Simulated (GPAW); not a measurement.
# Quasiparticle gap of SnS2 (Berndtite-2T) in GPAW

How does a plane-wave GW calculation on SnS2 (Berndtite-2T) run from the first input to the gap?

Program: GPAW 26.7.0. Level of theory: PBE and many-body steps on it, plane waves. Results are calculated unless marked as measured.

The database entry behind the starting cell differs from later determinations by our own check (c about 0.5 % short), so it need not match the best structure at ambient conditions.

### Step 1. The structure

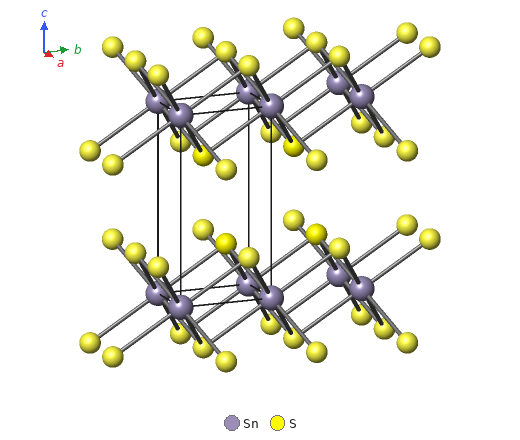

The cell as given, slightly off an axis (tin purple, sulfur yellow). 1×2×1 cells are drawn. Some periodic images of atoms are drawn too.

The cell and positions come from the Crystallography Open Database and are kept as given unless a step says otherwise.

### Step 2. Ground state

This step: GPAW 26.7.0; DFT, PBE, plane waves, PAW.

The ground-state density comes first.

Contents of run.py:

```python
import json
import numpy as np
from gpaw.mpi import world
from ase import Atoms
from gpaw import GPAW, PW, FermiDirac

atoms = Atoms(['Sn', 'S', 'S'],
    cell=[[3.6390000000, 0.0000000000, 0.0000000000],
      [-1.8195000000, 3.1514664444, 0.0000000000],
      [0.0000000000, 0.0000000000, 5.8680000000]],
    scaled_positions=[[0.0000000000, 0.0000000000, 0.0000000000],
      [0.3333333333, 0.6666666667, 0.2500000000],
      [0.6666666667, 0.3333333333, 0.7500000000]],
    pbc=(True, True, True))
calc = GPAW(mode=PW(450),
    xc='PBE',
    kpts={'size': (6, 6, 4), 'gamma': True},
    occupations=FermiDirac(0.001),
    nbands=-7,
    convergence={'density': 1e-6, 'bands': -3},
    maxiter=100,
    txt='gs.txt')
atoms.calc = calc
res = {'energy': atoms.get_potential_energy()}
kpts = calc.get_ibz_k_points()
res['kpts'] = kpts
res['eigenvalues'] = [calc.get_eigenvalues(kpt=k) for k in range(len(kpts))]
res['n_electrons'] = calc.get_number_of_electrons()
calc.write('gs.gpw')

if world.rank == 0:
    with open('result.json', 'w') as f:
        json.dump(res, f, default=lambda x: x.tolist())
```

Command:

```console
mpirun -n 4 gpaw python run.py
```

Numbers of over 12 decimals in the logs are rounded to 6 here.

The program printed:

```text
__  _  _
 | _ |_)|_||  |
 |__||  | ||/\| - 26.7.0

Input parameters:
  mode=PW(ecut=450.000000),
  convergence={'density': 1e-06, 'bands': -3},
  kpts=MonkhorstPack(size=(6, 6, 4), gamma=True),
  maxiter=100,
  nbands=-7,
  occupations=Occupations(name='fermi-dirac', width=0.001, fixmagmom=False),
  xc=XC(name='PBE')
  [... matrices ...]
Diagonalizing LCAO Hamiltonian
Converting LCAO to pw mode

            S

         S

       Sn

Atoms  # Å, Bohr magnetons
|   | symbol |         x |        y |        z |    initial magnetic moments |
| 0 |     Sn |  0.000000 | 0.000000 | 0.000000 | ( 0.0000,  0.0000,  0.0000) |
| 1 |      S | -0.000000 | 2.100978 | 1.467000 | ( 0.0000,  0.0000,  0.0000) |
| 2 |      S |  1.819500 | 1.050489 | 4.401000 | ( 0.0000,  0.0000,  0.0000) |

Unit cell  # Å
| periodic |         x |        y |        z |  lengths |     angles |
|      yes |  3.639000 | 0.000000 | 0.000000 | 3.639000 |  90.000000 |
|      yes | -1.819500 | 3.151466 | 0.000000 | 3.639000 |  90.000000 |
|      yes |  0.000000 | 0.000000 | 5.868000 | 5.868000 | 120.000000 |

Number of symmetries: 12
Symmetry operations  # r_c * U_cc + t_c -> r_c
|    | kind |            matrix            |
|  0 |  σ   |  1, 1, 0,  0,-1, 0,  0, 0, 1 |
|  1 |  S6  |  1, 1, 0, -1, 0, 0,  0, 0,-1 |
|  2 |  E   |  1, 0, 0,  0, 1, 0,  0, 0, 1 |
|  3 |  C2  |  1, 0, 0, -1,-1, 0,  0, 0,-1 |
|  4 |  C2  |  0, 1, 0,  1, 0, 0,  0, 0,-1 |
|  5 |  C3  |  0, 1, 0, -1,-1, 0,  0, 0, 1 |
|  6 |  S6  |  0,-1, 0,  1, 1, 0,  0, 0,-1 |
|  7 |  σ   |  0,-1, 0, -1, 0, 0,  0, 0, 1 |
|  8 |  σ   | -1, 0, 0,  1, 1, 0,  0, 0, 1 |
|  9 |  i   | -1, 0, 0,  0,-1, 0,  0, 0,-1 |
| 10 |  C3  | -1,-1, 0,  1, 0, 0,  0, 0, 1 |
| 11 |  C2  | -1,-1, 0,  0, 1, 0,  0, 0,-1 |

BZ-sampling:
  Number of BZ points: 144
  Number of IBZ points: 24

  Monkhorst-Pack size: [6, 6, 4]
  Monkhorst-Pack shift: [0.083333, 0.083333, 0.125]

K-points  # in reciprocal-cell coordinates
|     |                                coordinates |     weight |
|   0 | (  0.00000000,   0.00000000,   0.00000000) | 0.00694444 |
|   1 | (  0.00000000,   0.00000000,   0.25000000) | 0.01388889 |
|   2 | (  0.00000000,   0.00000000,   0.50000000) | 0.00694444 |
|   3 | (  0.16666667,   0.00000000,  -0.25000000) | 0.04166667 |
|   4 | (  0.16666667,   0.00000000,   0.00000000) | 0.04166667 |
|   5 | (  0.16666667,   0.00000000,   0.25000000) | 0.04166667 |
|   6 | (  0.16666667,   0.00000000,   0.50000000) | 0.04166667 |
|   7 | (  0.33333333,  -0.16666667,   0.00000000) | 0.04166667 |
|   8 | (  0.33333333,  -0.16666667,   0.25000000) | 0.08333333 |
|   9 | (  0.33333333,  -0.16666667,   0.50000000) | 0.04166667 |
| ... |                                            |            |
|  23 | (  0.50000000,   0.50000000,   0.50000000) | 0.02083333 |

Plane wave coefficients: 1466
Cutoff: 450.000000 eV

Spin-components: 1 (collinear spins)
Bands:           20
Projectors:      16
Spin-degeneracy: 2
Datatype:        complex128

  Storage: CPU
  Wave functions: 11_220_480 bytes (2_805_120 per core)
  Projectors: 12_903_552 bytes (3_225_888 per core)
  [... matrices ...]
Parallelization:
  kpt:    4
  domain: 1
  band:   1

Density:
  Valence electrons: 26.0
  Components: 1
  Grid points: [18 18 30]
  Charge: 0.0  # |e|

Potential:
  Grid points: [18 18 30]

species:
  Sn:
    name:    Tin
    Z:       50.0
    valence: 14
    core:    36
    charge:  0.0  # [|e|]
    compensation charges:
      type: gauss
      rc: 0.38  # [Å]
      lmax: 2
    cutoffs:
      filter: 2.23  # [Å]
      core: 2.35  # [Å]
    projectors
    | kind |    occ | energy [eV] | rcut [Å] |
    |   5s |  2.000 |     -10.538 |    1.201 |
    |   5p |  2.000 |      -3.696 |    1.270 |
    |   4d | 10.000 |     -25.845 |    1.185 |
    |    s |        |      16.674 |    1.201 |
    |    p |        |      23.515 |    1.270 |
    |    d |        |       1.367 |    1.185 |

    Using partial waves for Sn as LCAO basis

  S:
    name:    Sulfur
    Z:       16.0
    valence: 6
    core:    10
    charge:  0.0  # [|e|]
    compensation charges:
      type: gauss
      rc: 0.24  # [Å]
      lmax: 2
    cutoffs:
      filter: 1.77  # [Å]
      core: 1.66  # [Å]
    projectors
    | kind |    occ | energy [eV] | rcut [Å] |
    |   3s |  2.000 |     -17.254 |    0.974 |
    |   3p |  4.000 |      -7.008 |    0.979 |
    |    s |        |       9.957 |    0.974 |
    |    p |        |      20.203 |    0.979 |
    |    d |        |       0.000 |    0.900 |

    Using partial waves for S as LCAO basis

Reference energy: -189725.933102  # eV

eigensolver:
  PPCG
  Converge bands: -3
  niter=2

density mixing:
  MSR1-Mixer
  Pratt-step length: 0.05
  Maximum mixing coefficient: 0.75
  Old densities: 10
  SVD Regularization: 0.005
  Good broyden scale: 1.0
  Trust region scale: 1.0
  Backstep threshold: 4.0
  History deletion threshold: 6.0
  Fourier metric: weight=20.0, sigma=0.015

occupation numbers:
  Fermi-Dirac:
    width: 0.0010  # eV

poisson solver:
  ecut: 3600.000000  # eV

xc functional:
  name: PBE with 2 nearest neighbor stencil

Initialization done in: 1.563 s

convergence criteria:
- Maximum integral of absolute [dens]ity change: 1e-06 electrons / valence electron
- Maximum [total energy] change in last 3 cyles: 0.0005 eV / valence electron
- Maximum integral of absolute [eigenst]ate change: 4e-08 eV^2 / valence electron
maximum number of iterations: 100

SCF iterations
|iter     |     time |      energy | eigst |  dens |
|iter:   1|  |  -13.730869 | +0.77 |       |
|iter:   2|  |  -13.642488 | -0.52 | -1.14 |
|iter:   3|  |  -13.317485 | -1.38 | -1.18 |
|iter:   4|  |  -13.284545 | -1.88 | -1.62 |
|iter:   5|  |  -13.284706 | -3.45 | -1.99 |
|iter:   6|  |  -13.284468c| -3.66 | -2.34 |
|iter:   7|  |  -13.284476c| -5.41 | -3.34 |
|iter:   8|  |  -13.284478c| -6.56 | -3.89 |
|iter:   9|  |  -13.284478c| -7.56c| -4.48 |
|iter:  10|  |  -13.284478c| -8.01c| -5.24 |
|iter:  11|  |  -13.284478c| -8.68c| -5.88 |
|iter:  12|  |  -13.284478c| -9.04c| -6.38c|

Converged in 12 steps
SCF loop duration: 2.731 s (0.228 s/step)
Energy contributions relative to reference atoms: (reference = -189725.933102)
  [... matrices ...]
Energy contributions:
  Kinetic:          24.658024
  Coulomb:         -22.180851
  Zero:              0.043539
  External:          0.000000
  Xc:              -15.805190
  Entropy:          -0.000000
  Spinorbit:         0.000000
  ----------------------------
  Free energy:     -13.284478
  Extrapolated:    -13.284478

dipole moment: (-6.043617, -10.467852, -19.491039)  # |e|*Ang

Fermi level: 5.506
Eigenvalues  # (at kpt = [0.000, 0.000, 0.000])
| band index |      eig [eV] | occ [0-2] |
|          0 |       -16.171 |     2.000 |
|        ... |               |           |
|          5 |        -9.090 |     2.000 |
|          6 |        -7.004 |     2.000 |
|          7 |        -0.870 |     2.000 |
|          8 |         4.126 |     2.000 |
|          9 |         4.126 |     2.000 |
|         10 |         4.410 |     2.000 |
|         11 |         4.410 |     2.000 |
|         12 |         4.786 |     2.000 |
|         13 |         6.766 |     0.000 |
|         14 |         8.428 |     0.000 |
|         15 |        10.216 |     0.000 |
|         16 |        10.216 |     0.000 |
|         17 |        13.682 |     0.000 |
|         18 |        14.255 |     0.000 |
|         19 |        14.255 |     0.000 |

Gap: 1.477 eV
Transition (v -> c):
  (s=0, k=0, n=12, [0.00, 0.00, 0.00]) -> (s=0, k=22, n=13, [0.50, 0.50, 0.25])
Direct/indirect transitions are different
Direct gap: 1.953 eV
Transition at: (s=0, k=22, n=12, [0.50, 0.50, 0.25])
# Writing to gs.gpw (mode='')
  [... matrices ...]
```

Wall time 6.2 s (4 MPI ranks of Intel Xeon Platinum 8488C (Sapphire Rapids), shared host); peak memory 0.66 GiB.

Numbers from this step:

| Item | Value |
| --- | --- |
| total energy | -13.28 eV |
| gap | 1.477 eV |
| k of the valence top | 0, 0, 0 |
| k of the conduction bottom | 0.5, 0.5, 0.25 |
| least direct gap | 1.953 eV |

The gap is indirect, with the least direct gap 0.48 eV higher.

### Step 3. Empty states on the mesh, 6×6×4 mesh, 442 bands

The sums over transitions need many empty states on a uniform mesh; this step solves for them.

Contents of run.py:

```python
import json
import numpy as np
from gpaw.mpi import world
from gpaw import GPAW

calc = GPAW('gs.gpw').fixed_density(kpts={'size': (6, 6, 4), 'gamma': True},
    parallel={'domain': 1, 'band': 1},
    txt='nscf.txt')
calc.diagonalize_full_hamiltonian(nbands=442)
calc.write('full.gpw', mode='all')
res = {}
kpts = calc.get_ibz_k_points()
res['kpts'] = kpts
res['eigenvalues'] = [calc.get_eigenvalues(kpt=k) for k in range(len(kpts))]
res['n_electrons'] = calc.get_number_of_electrons()

if world.rank == 0:
    with open('result.json', 'w') as f:
        json.dump(res, f, default=lambda x: x.tolist())
```

Command:

```console
mpirun -n 4 gpaw python run.py
```

The program printed:

```text
Diagonalizing LCAO Hamiltonian
Converting LCAO to pw mode
convergence criteria:
- Maximum integral of absolute [eigenst]ate change: 4e-08 eV^2 / valence electron
maximum number of iterations: 100

SCF iterations
|iter     |     time |      energy | eigst |  dens |
|iter:   1|  |             | +0.76 |       |
|iter:   2|  |             | -0.58 |       |
|iter:   3|  |             | -1.94 |       |
[...]
|iter:   7|  |             | -6.05 |       |
|iter:   8|  |             | -7.07 |       |
|iter:   9|  |             | -7.66c|       |
SCF steps: 9
  __  _  _
 | _ |_)|_||  |
 |__||  | ||/\| - 26.7.0

Input parameters:
  mode=PW(ecut=450.000000),
  convergence={'density': 1e-06, 'bands': -3},
  gpts=array([18, 18, 30]),
  kpts=MonkhorstPack(size=(6, 6, 4), gamma=True),
  maxiter=100,
  nbands=20,
  occupations=Occupations(name='fermi-dirac', width=0.001, fixmagmom=False),
  parallel={'domain': 1, 'band': 1},
  xc=XC(name='PBE')
Matrix size: 1466x1466
# Writing to full.gpw (mode='all')
  [... matrices ...]

timing:  # [seconds]
  Total: 13.805  # ━━━━━━━━━━━━━━━━━━━━━━━━━━━━━━━━━━━━━━━━━━━━━━━━━━━━━━━━━━
```

The job ended after 19 s (4 MPI ranks; peak memory 1.6 GiB).

Numbers from this step:

| Item | Value |
| --- | --- |
| gap | 1.477 eV |
| k of the valence top | 0, 0, 0 |
| k of the conduction bottom | 0.5, 0.5, 0.25 |
| least direct gap | 1.953 eV |
| k points computed | 24 |
| lowest point of the top converged band, above the valence top | 187.8575 eV |

On this mesh the gap is 1.477 eV.

### Step 4. Screening and self-energy, 6×6×4 mesh, 200 bands, screening to 120 eV

Now the one-shot GW correction: screening in the RPA, then the self-energy of the levels asked for.

This step: G0W0 on PBE, plane waves, PAW.

Contents of run.py:

```python
import json
import numpy as np
from gpaw.mpi import world
from gpaw.response.g0w0 import G0W0

gw = G0W0('full.gpw',
    filename='gw',
    kpts=[0, 22],
    bands=(11, 15),
    ecut=120,
    nbands=200,
    integrate_gamma='WS',
    ppa=True)
gw.calculate()
res = {mode: {k: v for k, v in r.items() if k != 'sigma_eskwn'}
       for mode, r in gw.all_results.items()}

if world.rank == 0:
    with open('result.json', 'w') as f:
        json.dump(res, f, default=lambda x: x.tolist())
```

Command:

```console
mpirun -n 4 gpaw python run.py
```

The program printed:

```text
Using integrator: PointIntegrator
FrequencyGridDescriptor(from 0.000+0.000j to 0.000+27.211j eV, 2 points)
Nonperiodic BCs:  [False False False]
Using integrator: PointIntegrator
FrequencyGridDescriptor(from 0.000+0.000j to 0.000+27.211j eV, 2 points)
Nonperiodic BCs:  [False False False]
  ___  _ _ _
 |   || | | |
 | | || | | |
 |__ ||_____|
 |___|

BZ k-points: Symmetries present (total): 12

  [... matrices ...]
144 k-points: 6 x 6 x 4 Monkhorst-Pack grid + [1/12,1/12,1/8]
24 k-points in the irreducible part of the Brillouin zone
       k-points in crystal coordinates                weights
   0:     0.00000000    0.00000000    0.00000000          1/144
   1:     0.00000000    0.00000000    0.25000000          2/144
   2:     0.00000000    0.00000000    0.50000000          1/144
   3:     0.16666667    0.00000000   -0.25000000          6/144
   4:     0.16666667    0.00000000    0.00000000          6/144
   5:     0.16666667    0.00000000    0.25000000          6/144
   6:     0.16666667    0.00000000    0.50000000          6/144
   7:     0.33333333   -0.16666667    0.00000000          6/144
   8:     0.33333333   -0.16666667    0.25000000         12/144
   9:     0.33333333   -0.16666667    0.50000000          6/144
          ...
  23:     0.50000000    0.50000000    0.50000000          3/144

Distributing spins, k-points and bands (1 x 2 x 4) over 4 processes
Number of blocks: 1

Quasi particle states:
k-points (IBZ indices): [0, 22]
Band range: (11, 15)
  [... matrices ...]
Computational parameters:
Plane wave cut-off: 120 eV
Number of bands: 200
Coulomb cutoff: None
Broadening: 0.1 eV

fxc modes: GW
Kernel: RPA
Using Godby-Needs plasmon-pole approximation:
  Fitting energy: i*E0, E0 = 1.000 Hartree
Summing all q:

Calculating screened Coulomb potential
No Coulomb truncation
FrequencyGridDescriptor(from 0.000+0.000j to 0.000+27.211j eV, 2 points)
Removing empty qpoint cache files...

Calculating chi0 body with:
    Ground state adapter containing:
    Number of spins: 1
    Number of kpoints: 144
    Number of irreducible kpoints: 24
    Number of completely occupied states: 13
    Number of partially occupied states: 13
    Occupied states memory: 1.928101 M / cpu

    Linear response parametrization:
    q_c: [1.3877787807814457e-17, 1.3877787807814457e-17, 0.0]
    Number of frequency points: 2
    Planewave cutoff: 120.0
    Number of bands: 200
    Number of planewaves: 197
    Broadening (eta): 1e-06
    comm.size: 4
    kncomm.size: 4
    blockcomm.size: 1

    Memory estimate of potentially large arrays:
        chi0_wGG: 1.184357 M / cpu
Integrating chi0 body.

Symmetries of q_c:
    Direct symmetries (Uq -> q): 12
    Indirect symmetries (TUq -> q): 0
In total 12 allowed symmetries.

  [... matrices ...]
24 groups of equivalent kpoints. 83.333333% reduction.

Integral kind: response function
Integrating chi0 head and wings.

Symmetries of q_c:
    Direct symmetries (Uq -> q): 12
    Indirect symmetries (TUq -> q): 0
In total 12 allowed symmetries.

  [... matrices ...]
24 groups of equivalent kpoints. 83.333333% reduction.

Integral kind: response function wings

Calculating chi0 body with:
    Ground state adapter containing:
    Number of spins: 1
    Number of kpoints: 144
    Number of irreducible kpoints: 24
    Number of completely occupied states: 13
    Number of partially occupied states: 13
[... the further q-points ...]

Results:
f:      Occupation numbers
eps:     KS-eigenvalues [eV]
vxc:     KS vxc [eV]
exx:     Exact exchange [eV]
sigma:   Self-energies [eV]
dsigma:  Self-energy derivatives
Z:       Renormalization factors
qp:      QP-energies [eV]

k-point 0 (0): (0.000, 0.000, 0.000)                GW
band       f     eps     vxc     exx   sigma  dsigma       Z      qp
                                                                   GW
  11   1.000   4.410 -15.939 -18.320   1.750  -0.300   0.769   3.924
  12   1.000   4.786 -15.788 -18.448   1.947  -0.303   0.768   4.239
  13   0.000   6.766 -15.586 -11.770  -3.258  -0.248   0.801   7.213
  14   0.000   8.428 -12.204  -7.838  -4.003  -0.232   0.812   8.723

k-point 1 (22): (0.500, 0.500, 0.250)                GW
band       f     eps     vxc     exx   sigma  dsigma       Z      qp
                                                                   GW
  11   1.000   4.059 -15.023 -17.884   2.057  -0.302   0.768   3.442
  12   1.000   4.310 -15.700 -18.210   1.821  -0.300   0.769   3.780
  13   0.000   6.263 -14.352 -10.713  -3.126  -0.254   0.797   6.673
  14   0.000   9.347 -11.906  -7.410  -4.131  -0.240   0.806   9.641
```

Run time: 4.3 min. Hardware: 4 MPI ranks; peak memory 1.7 GiB; 17 min of CPU time.

This step gave:

```yaml
g0w0_gap_on_the_points_computed: 2.433 eV
least_direct_g0w0_gap_on_the_computed_points: 2.893 eV
z_at_the_valence_top: 0.7676
z_at_the_conduction_bottom: 0.7975
starting_gap_on_the_mesh: 1.477 eV
k_of_the_valence_top: 0, 0, 0
k_of_the_conduction_bottom: 0.5, 0.5, 0.25
```

The gap on the mesh goes from 1.48 eV to 2.43 eV, a correction of +0.96 eV.

Limits: finite bands, cutoff and mesh; no spin-orbit coupling. v1 is the top filled band, c1 the lowest empty one. Levels before and after the correction, in eV, zero at the valence-band top of each column:

```
           conduction bottom  valence top
Kohn-Sham               1.48         0.00
     G0W0               2.43         0.00
```

```
                       level  energy (eV)
Kohn-Sham               Γ v2       -0.376
Kohn-Sham               Γ v1        0.000
Kohn-Sham               Γ c1        1.980
Kohn-Sham               Γ c2        3.642
Kohn-Sham  (0.5 0.5 0.25) v2       -0.727
Kohn-Sham  (0.5 0.5 0.25) v1       -0.476
Kohn-Sham  (0.5 0.5 0.25) c1        1.477
Kohn-Sham  (0.5 0.5 0.25) c2        4.561
     G0W0               Γ v2       -0.316
     G0W0               Γ v1        0.000
     G0W0               Γ c1        2.973
     G0W0               Γ c2        4.484
     G0W0  (0.5 0.5 0.25) v2       -0.798
     G0W0  (0.5 0.5 0.25) v1       -0.460
     G0W0  (0.5 0.5 0.25) c1        2.433
     G0W0  (0.5 0.5 0.25) c2        5.402
```

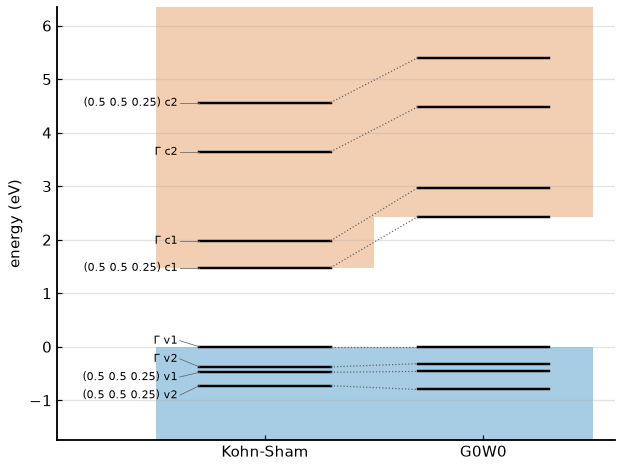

Levels before and after the correction. Shaded: valence and conduction bands.

### Step 5. Where the time went

Times are wall times on 4 MPI ranks of Intel Xeon Platinum 8488C (Sapphire Rapids), shared host, good to a factor of about two.

```
                     step     time  share  memory (GiB)
             ground state    6.2 s    2 %          0.66
 empty states on the mesh     19 s    7 %           1.6
screening and self-energy  4.3 min   91 %           1.7
```

### Step 6. Summary of results

| Item | Value |
| --- | --- |
| PBE gap | 1.48 eV, indirect |
| G0W0 gap on the mesh | 2.43 eV |
| GW settings | 6×6×4 mesh, 200 bands, screening to 120 eV, Godby-Needs plasmon pole |
| known limits | not at the basis limit; no spin-orbit coupling |

G0W0 moves the gap on the mesh from 1.48 eV to 2.43 eV (+0.96 eV), with Z of 0.77 and 0.80 at the edges. Only 2 of the mesh's irreducible points were corrected, so a valley elsewhere could overtake. The dearest step here is «screening and self-energy». Bands and cutoff are finite, so the gap is not at the basis limit. The miss can reach some tenths of an eV and take either sign; the mesh is an error of its own. These stock PAW sets were not made for GW. In the G0W0 run levels were corrected at 2 k points alone, so a gap called «on the mesh» is the least over those, and an edge elsewhere would be missed. The many-body steps are scalar-relativistic: spin-orbit coupling is not in them.

[Paths, hosts, dates, memory and timing lines, banners, echoed tables and standing remarks are left out of the program output.]

[Logs are printed without paths, hosts, clocks, repeated set-up lines and the standing remarks that a program may print on its own settings, such as how far it seeks lower states.]

[Runs of the session that timed out or met a known fault of the program may be left out.]

[Hosts, paths, dates, database ids (printed as entryN), source tags and the programs' standing remarks are cut or masked in the printed files.]
